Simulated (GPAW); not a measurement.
The P K edge of atom 1 in LiPF6 (R-3), with 6 F at 1.62 Å (octahedral, site symmetry -3), was computed in 2 ways: full core hole (charged cell) and no core hole. Program and functional: GPAW, LDA, Gaussian full width 0.9 eV up to 4 eV, rising linearly to 3.5 eV at 25 eV; cells of 8 atoms.

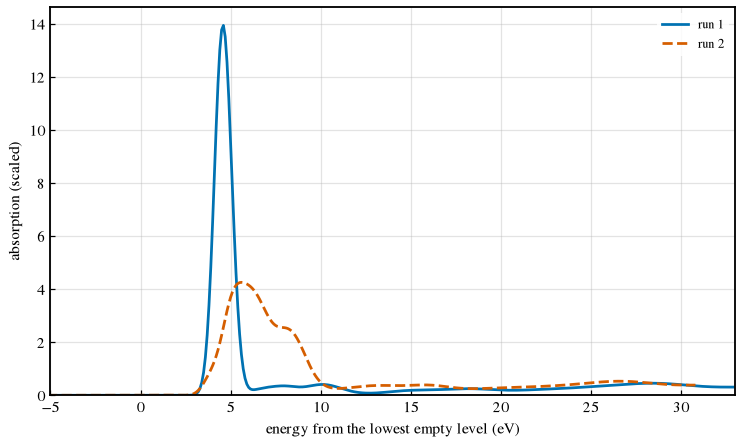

Each run is counted from its own lowest empty level or Fermi level and scaled to a mean of 1 over its first 20 eV.

Which run is which?

Run 1: full core hole (charged cell) (area from −2 to 6 eV 16.6, main maxima 4.6 eV (13.94)). Run 2: no core hole (area from −2 to 6 eV 7.0, main maxima 5.6 eV (4.26) and 15.7 eV (0.39)). With each curve scaled to its own mean, the area from −2 to 6 eV with the hole is 16.6 against 7.0, and the centre of weight from −1 to 20 eV moves by -2.0 eV: the hole pulls the absorber's empty states down.

Measured cost of the runs behind these results (GPAW, LDA, LiPF6, 8 atoms, cutoff 500 eV), all on 4 MPI ranks of AMD EPYC 9R14 (Zen 4), shared host:

| run | k-mesh | spectrum's k-mesh | empty bands | core hole | wall time |
| --- | --- | --- | --- | --- | --- |
| SCF | 6×6×6 | – | – | – | 27 s |
| core-level spectrum | 6×6×6 | 6×6×6 | 53 | – | 64 s |
| core-level spectrum | 5×5×5 | 7×7×7 | 53 | FCH | 57 s |

[Hosts, paths, dates, database ids (printed as entryN), source tags and the programs' standing remarks are cut or masked in the printed files.]

[Lists of maxima count a maximum above −3 eV only where it reaches 4 % of the highest in the window and stands out from its surroundings by 2 % of it (1.5 % where it reaches 55 %); shoulders and weaker maxima are passed over, and of the rest the first, up to two pre-edge ones and the few strongest are named.]
